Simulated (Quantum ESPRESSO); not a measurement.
# Bands by layer and vacuum level of monolayer T-TaS2, strain +3 %

Aim: the bands that angle-resolved photoemission would see on monolayer T-TaS2, strain +3 %, and the vacuum level. The plain 1×1 cell leaves out the charge-density wave that the real sheet forms. Spin–orbit coupling is left out of the bands unless a step names it.

Calculated with Quantum ESPRESSO 7.5; DFT, PBEsol, plane waves, ultrasoft GBRV pseudopotentials, scalar-relativistic.

### 1. Set-up

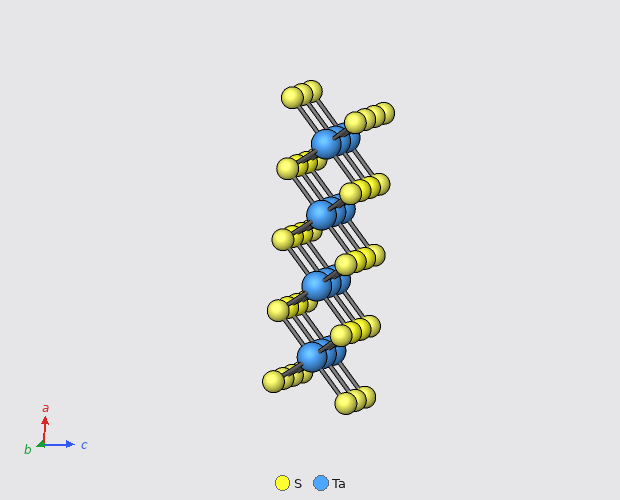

The cell as given, from the side, with the c axis across the page (sulfur yellow, tantalum blue). 3×2×1 cells are drawn. Some periodic images of atoms are drawn too.

The cell holds 3 atoms: 2 S and 1 Ta. Its edges and angles: a = 3.450 Å, b = 3.451 Å, c = 17.930 Å, α = 90.0°, β = 90.0°, γ = 120.0°. It derives from TaS2. How the cell was made: sheets cut from a layered crystal; 1 sheet; biaxial strain (%): 3. Regions: L1, 1 atom (1 S); L2, 1 atom (1 Ta); L3, 1 atom (1 S). Vacuum lies along c.

### 2. Relaxing the atoms

Levels and vacuum steps follow bond lengths, so the atoms are relaxed first. A dispersion term is on.

relax.in

```
&control
  calculation = 'relax'
  prefix = 'pes'
  outdir = './tmp'
  pseudo_dir = './pp'
  tprnfor = .true.
  nstep = 45
  forc_conv_thr = 0.00117
/
&system
  ibrav = 0
  nat = 3
  ntyp = 2
  ecutwfc = 40.0
  ecutrho = 200.0
  occupations = 'smearing'
  nbnd = 21
  smearing = 'fd'
  degauss = 0.00147
  nspin = 2
  starting_magnetization(2) = -0.046
  vdw_corr = 'dft-d3'
  dftd3_version = 4
/
&electrons
  conv_thr = 1.8e-08
  mixing_beta = 0.3
  electron_maxstep = 120
  mixing_mode = 'local-TF'
/
&ions
/
ATOMIC_SPECIES
S 32.0600 s_pbesol_v1.4.uspp.F.UPF
Ta 180.9479 ta_pbesol_v1.uspp.F.UPF
CELL_PARAMETERS angstrom
 3.450500000 0.000000000 0.000000000
 -1.725250000 2.988220656 0.000000000
 0.000000000 0.000000000 17.930000000
ATOMIC_POSITIONS crystal
S 0.333333333 0.666666667 0.581706637
Ta 0.000000000 0.000000000 0.500000000
S 0.666666667 0.333333333 0.418293363
K_POINTS automatic
6 6 1 0 0 0
```

The run is started by

```bash
$ OMP_NUM_THREADS=1 mpirun -n 4 pw.x -nk 4 -in relax.in > relax.out
```

Log:

```text
Program PWSCF v.7.5 starts

     This program is part of the open-source Quantum ESPRESSO suite
     for quantum simulation of materials; please cite
         "P. Giannozzi et al., J. Phys.:Condens. Matter 21 395502 (2009);
         "P. Giannozzi et al., J. Phys.:Condens. Matter 29 465901 (2017);
         "P. Giannozzi et al., J. Chem. Phys. 152 154105 (2020);
          URL
     in publications or presentations arising from this work. More details at

     Parallel version (MPI & OpenMP), running on       4 processor cores
     Number of MPI processes:                 4
     Threads/MPI process:                     1

     MPI processes distributed on     1 nodes
     100050 MiB available memory on the printing compute node when the environment starts

     Current dimensions of program PWSCF are:
     Max number of different atomic species (ntypx) = 10
     Max number of k-points (npk) =  40000
     Max angular momentum in pseudopotentials (lmaxx) =  4
     Message from routine setup:
     using ibrav=0 with symmetry is DISCOURAGED, use correct ibrav instead

     K-points division:     npool     =       4
     Subspace diagonalization in iterative solution of the eigenvalue problem:
     a serial algorithm will be used

     G-vector sticks info
     --------------------
     sticks:   dense  smooth     PW     G-vecs:    dense   smooth      PW
     Sum         583     475    151                59715    42479    7125

     Using Slab Decomposition

     bravais-lattice index     =            0
     lattice parameter (alat)  =       6.5205  a.u.
     unit-cell volume          =    1247.5891 (a.u.)^3
     number of atoms/cell      =            3
     number of atomic types    =            2
     number of electrons       =        25.00
     number of Kohn-Sham states=           21
     kinetic-energy cutoff     =      40.0000  Ry
     charge density cutoff     =     200.0000  Ry
     scf convergence threshold =      1.8E-08
     mixing beta               =       0.3000
     number of iterations used =            8  local-TF  mixing
     energy convergence thresh.=      1.0E-04
     force convergence thresh. =      1.2E-03
     Exchange-correlation= SLA  PW   PSX  PSC
                           (   1   4  10   8   0   0   0)
     nstep                     =           45

     celldm(1)=   6.520500  celldm(2)=   0.000000  celldm(3)=   0.000000
     celldm(4)=   0.000000  celldm(5)=   0.000000  celldm(6)=   0.000000

     crystal axes: (cart. coord. in units of alat)
               a(1) = (   1.000000   0.000000   0.000000 )
               a(2) = (  -0.500000   0.866025   0.000000 )
               a(3) = (   0.000000   0.000000   5.196348 )

     reciprocal axes: (cart. coord. in units 2 pi/alat)
               b(1) = (  1.000000  0.577350 -0.000000 )
               b(2) = (  0.000000  1.154701  0.000000 )
               b(3) = (  0.000000 -0.000000  0.192443 )

     PseudoPot. # 1 for S  read from file:
     ./pp/s_pbesol_v1.4.uspp.F.UPF
     Pseudo is Ultrasoft + core correction, Zval =  6.0
     Generated by new atomic code, or converted to UPF format
     Using radial grid of  907 points,  6 beta functions with:
                l(1) =   0
                l(2) =   0
                l(3) =   1
                l(4) =   1
                l(5) =   2
                l(6) =   2
     Q(r) pseudized with  8 coefficients,  rinner =    1.300   1.300   1.300
                                                       1.300   1.300

     PseudoPot. # 2 for Ta read from file:
     ./pp/ta_pbesol_v1.uspp.F.UPF
     Pseudo is Ultrasoft + core correction, Zval = 13.0
     Generated by new atomic code, or converted to UPF format
     Using radial grid of  921 points,  7 beta functions with:
                l(1) =   0
                l(2) =   0
                l(3) =   1
                l(4) =   1
                l(5) =   2
                l(6) =   2
                l(7) =   3
     Q(r) pseudized with  6 coefficients,  rinner =    1.300   1.300   1.300
                                                       1.300   1.300   1.300
                                                       1.300

     atomic species   valence    mass     pseudopotential
     S                 6.00    32.06000     S ( 1.00)
     Ta               13.00   180.94790     Ta( 1.00)

     Starting magnetic structure
     atomic species   magnetization
     S               0.000
     Ta             -0.046

     12 Sym. Ops., with inversion, found

   Cartesian axes

     site n.     atom                  positions (alat units)
         1        S      tau(   1) = (  -0.0000000   0.5773503   3.0227503  )
         2        Ta     tau(   2) = (   0.0000000   0.0000000   2.5981742  )
         3        S      tau(   3) = (   0.5000000   0.2886751   2.1735980  )

     --------------------------------------------
     DFT-D3 Dispersion Correction (3-body terms):
     --------------------------------------------
       Reference C6 values for interpolation:

         atom   Coordination number   C6
         S          0.000           268.01
         S          0.995           261.99
         S          1.990           251.62
         Ta         0.000          2327.65
         Ta         1.946          1319.50
         Ta         2.899           917.54

       Values used:

         atom   Coordination number  R0_AB[au]  C6      C8
         S          3.272            3.128    251.62  12327.25
         Ta         9.307            3.872    917.54 163439.10
         S          3.272            3.128    251.62  12327.25

         Molecular C6 ( Ry / a.u.^6 ) =      3830.07

     number of k points=     7  Fermi-Dirac smearing, width (Ry)=  0.0015
                       cart. coord. in units 2pi/alat
        k(    1) = (   0.0000000   0.0000000   0.0000000), wk =   0.0277778
        k(    2) = (   0.0000000   0.1924501   0.0000000), wk =   0.1666667
        k(    3) = (   0.0000000   0.3849002   0.0000000), wk =   0.1666667
        k(    4) = (   0.0000000  -0.5773503   0.0000000), wk =   0.0833333
        k(    5) = (   0.1666667   0.2886751   0.0000000), wk =   0.1666667
        k(    6) = (   0.1666667   0.4811252   0.0000000), wk =   0.3333333
        k(    7) = (   0.3333333   0.5773503   0.0000000), wk =   0.0555556

     Dense  grid:    59715 G-vectors     FFT dimensions: (  30,  30, 160)

     Smooth grid:    42479 G-vectors     FFT dimensions: (  27,  27, 144)

     Estimated max dynamical RAM per process >     160.10 MB

     Estimated total dynamical RAM >     552.91 MB
     Generating pointlists ...
[...]
estimated scf accuracy    <       0.00002419 Ry

     total magnetization       =     0.00 Bohr mag/cell
     absolute magnetization    =     0.00 Bohr mag/cell

     iteration # 11     ecut=    40.00 Ry     beta= 0.30
     Davidson diagonalization with overlap
     ethr =  9.68E-08,  avg # of iterations =  5.1

     negative rho (up, down):  4.786E-02 4.787E-02

     total cpu time spent up to now is       44.9 secs

     total energy              =    -190.04898322 Ry
     estimated scf accuracy    <       0.00000196 Ry

     total magnetization       =    -0.00 Bohr mag/cell
     absolute magnetization    =     0.00 Bohr mag/cell

     iteration # 12     ecut=    40.00 Ry     beta= 0.30
     Davidson diagonalization with overlap
     ethr =  7.83E-09,  avg # of iterations =  2.1

     negative rho (up, down):  4.786E-02 4.786E-02

     total cpu time spent up to now is       47.8 secs

     total energy              =    -190.04898352 Ry
     estimated scf accuracy    <       0.00000011 Ry

     total magnetization       =    -0.00 Bohr mag/cell
     absolute magnetization    =     0.00 Bohr mag/cell

     iteration # 13     ecut=    40.00 Ry     beta= 0.30
     Davidson diagonalization with overlap
     ethr =  4.51E-10,  avg # of iterations =  3.9

     negative rho (up, down):  4.786E-02 4.786E-02

     total cpu time spent up to now is       51.0 secs

     total energy              =    -190.04898359 Ry
     estimated scf accuracy    <       0.00000003 Ry

     total magnetization       =    -0.00 Bohr mag/cell
     absolute magnetization    =     0.00 Bohr mag/cell

     iteration # 14     ecut=    40.00 Ry     beta= 0.30
     Davidson diagonalization with overlap
     ethr =  1.40E-10,  avg # of iterations =  2.1

     negative rho (up, down):  4.786E-02 4.786E-02

     Magnetic moment per site  (integrated on atomic sphere of radius R)
     atom   1 (R=0.296)  charge=  4.3283  magn=  0.0000
     atom   2 (R=0.296)  charge=  9.5638  magn=  0.0000
     atom   3 (R=0.296)  charge=  4.3283  magn=  0.0000

     total cpu time spent up to now is       53.4 secs

     End of self-consistent calculation

 ------ SPIN UP ------------

          k = 0.0000 0.0000 0.0000 (  5397 PWs)   bands (ev):

   -69.1551 -35.5813 -35.5813 -35.5611 -14.8759 -13.2898  -6.2569  -4.4160
    -4.4160  -2.6639  -1.2285  -1.2285  -0.2632  -0.2632   0.4647   3.8533
     3.8533   4.0033   4.4467   4.7826   4.9349

          k = 0.0000 0.1925 0.0000 (  5361 PWs)   bands (ev):

   -69.1530 -35.6363 -35.5940 -35.5507 -14.5046 -13.2805  -5.8452  -5.0487
    -4.2380  -3.1947  -2.1504  -2.1133  -0.3213   0.7526   1.1229   3.0381
     3.7473   4.6565   5.0494   5.5255   6.3028

          k = 0.0000 0.3849 0.0000 (  5328 PWs)   bands (ev):

   -69.1488 -35.7448 -35.6191 -35.5299 -13.7133 -13.1854  -6.0166  -5.1731
    -4.5367  -4.1535  -2.6222  -2.5196  -0.9044   1.5381   1.8706   3.9591
     4.0694   5.2993   6.0237   6.0793   6.6649

          k = 0.0000-0.5774 0.0000 (  5294 PWs)   bands (ev):

   -69.1467 -35.7979 -35.6316 -35.5194 -13.4889 -12.8506  -6.9076  -4.9475
    -4.3874  -4.2669  -3.0062  -2.4359  -1.0931   1.8495   2.2501   4.3527
     4.5429   4.7012   5.8156   6.8979   8.0606

          k = 0.1667 0.2887 0.0000 (  5331 PWs)   bands (ev):

   -69.1499 -35.7074 -35.6236 -35.5350 -13.8869 -13.2588  -5.4030  -5.2919
    -4.7304  -3.8192  -3.3992  -2.2104   0.1061   0.6025   1.9820   3.0760
     3.8949   5.5881   6.0225   6.5256   6.8978

          k = 0.1667 0.4811 0.0000 (  5338 PWs)   bands (ev):

   -69.1467 -35.7703 -35.6605 -35.5197 -13.3439 -13.0277  -6.3202  -5.2962
    -4.3431  -4.0810  -3.7487  -2.9748  -0.0045   1.3881   2.0401   3.4535
     4.9570   5.8079   6.2909   7.1568   7.6316

          k = 0.3333 0.5774 0.0000 (  5262 PWs)   bands (ev):

   -69.1457 -35.7318 -35.7318 -35.5142 -13.0486 -13.0486  -5.6758  -5.4607
    -5.4607  -3.7550  -3.7550  -3.5698   0.7262   1.4546   1.4546   4.0041
     4.0041   6.2807   7.8817   7.8817   7.9691

 ------ SPIN DOWN ----------

          k = 0.0000 0.0000 0.0000 (  5397 PWs)   bands (ev):

   -69.1549 -35.5811 -35.5811 -35.5609 -14.8759 -13.2897  -6.2569  -4.4159
    -4.4159  -2.6639  -1.2284  -1.2284  -0.2631  -0.2631   0.4648   3.8534
     3.8534   4.0033   4.4468   4.7825   4.9349

          k = 0.0000 0.1925 0.0000 (  5361 PWs)   bands (ev):

[...]
3.7474   4.6565   5.0495   5.5255   6.3029

          k = 0.0000 0.3849 0.0000 (  5328 PWs)   bands (ev):

[...]
4.0695   5.2994   6.0237   6.0794   6.6649

          k = 0.0000-0.5774 0.0000 (  5294 PWs)   bands (ev):

   -69.1465 -35.7977 -35.6314 -35.5192 -13.4888 -12.8505  -6.9076  -4.9474
    -4.3873  -4.2669  -3.0061  -2.4358  -1.0930   1.8496   2.2502   4.3528
     4.5430   4.7012   5.8157   6.8979   8.0606

          k = 0.1667 0.2887 0.0000 (  5331 PWs)   bands (ev):

   -69.1497 -35.7072 -35.6234 -35.5348 -13.8868 -13.2587  -5.4029  -5.2918
    -4.7304  -3.8191  -3.3991  -2.2103   0.1061   0.6025   1.9820   3.0761
     3.8950   5.5881   6.0225   6.5255   6.8978

          k = 0.1667 0.4811 0.0000 (  5338 PWs)   bands (ev):

   -69.1465 -35.7701 -35.6603 -35.5195 -13.3438 -13.0276  -6.3202  -5.2961
    -4.3431  -4.0809  -3.7486  -2.9747  -0.0045   1.3882   2.0401   3.4536
     4.9571   5.8080   6.2909   7.1568   7.6316

          k = 0.3333 0.5774 0.0000 (  5262 PWs)   bands (ev):

   -69.1455 -35.7316 -35.7316 -35.5140 -13.0486 -13.0486  -5.6758  -5.4607
    -5.4607  -3.7550  -3.7550  -3.5698   0.7262   1.4547   1.4547   4.0042
     4.0042   6.2807   7.8818   7.8818   7.9691

     the Fermi energy is    -0.0525 ev

!    total energy              =    -190.04898360 Ry
     estimated scf accuracy    <       0.00000001 Ry
     smearing contrib. (-TS)   =      -0.00028232 Ry
     internal energy E=F+TS    =    -190.04870128 Ry

     The total energy is F=E-TS. E is the sum of the following terms:
     one-electron contribution =    -758.50079548 Ry
     hartree contribution      =     378.94213733 Ry
     xc contribution           =     -58.68881549 Ry
     ewald contribution        =     248.24617539 Ry
     DFT-D3 Dispersion         =      -0.04740303 Ry

     total magnetization       =     0.00 Bohr mag/cell
     absolute magnetization    =     0.00 Bohr mag/cell

     convergence has been achieved in  14 iterations

     negative rho (up, down):  4.786E-02 4.786E-02

     Forces acting on atoms (cartesian axes, Ry/au):

     atom    1 type  1   force =    -0.00000000   -0.00000000   -0.00093091
     atom    2 type  2   force =     0.00000000    0.00000000    0.00000000
     atom    3 type  1   force =     0.00000000   -0.00000000    0.00093091

     Total force =     0.001317     Total SCF correction =     0.000325
     SCF correction compared to forces is large: reduce conv_thr to get better values

     BFGS Geometry Optimization
     Energy error            =      1.7E-06 Ry
     Gradient error          =      9.3E-04 Ry/Bohr

     bfgs converged in   1 scf cycles and   0 bfgs steps
     (criteria: energy <  1.0E-04 Ry, force <  1.2E-03 Ry/Bohr)

     End of BFGS Geometry Optimization

     Final energy             =    -190.0489836035 Ry
Begin final coordinates

ATOMIC_POSITIONS (crystal)
S                0.3333333330        0.6666666670        0.5817066370
Ta               0.0000000000        0.0000000000        0.5000000000
S                0.6666666670        0.3333333330        0.4182933630
End final coordinates

     XML data file, charge density, pseudopotentials, collected wavefunctions

     Called by init_run:

     Called by electrons:

     Called by c_bands:

     Called by *egterg:

     Called by h_psi:
                                        0.00s GPU  (     331 calls)

     General routines

     Parallel routines

=------------------------------------------------------------------------------=
   JOB DONE.
=------------------------------------------------------------------------------=
```

The job ended after 55 s (4 MPI ranks of Intel Xeon at 2.70GHz, shared host).

No atom moved by 0.005 Å in the relaxation.

Numbers from this step:

```yaml
free_energy: -2585.7481 eV
fermi_energy: -0.05252 eV
```

(Part 1 of 3 ends here.)

[Logs are printed without paths, hosts, clocks, repeated set-up lines and the standing remarks that a program may print on its own settings, such as how far it seeks lower states.]

[Hosts, paths, dates, database ids (printed as entryN), source tags and the programs' standing remarks are cut or masked in the printed files.]

[Maps of the electrostatic potential energy from the unnamed code leave out the sawtooth potential of an applied field or a dipole correction, so their vacuum need not be flat; work functions include it.]
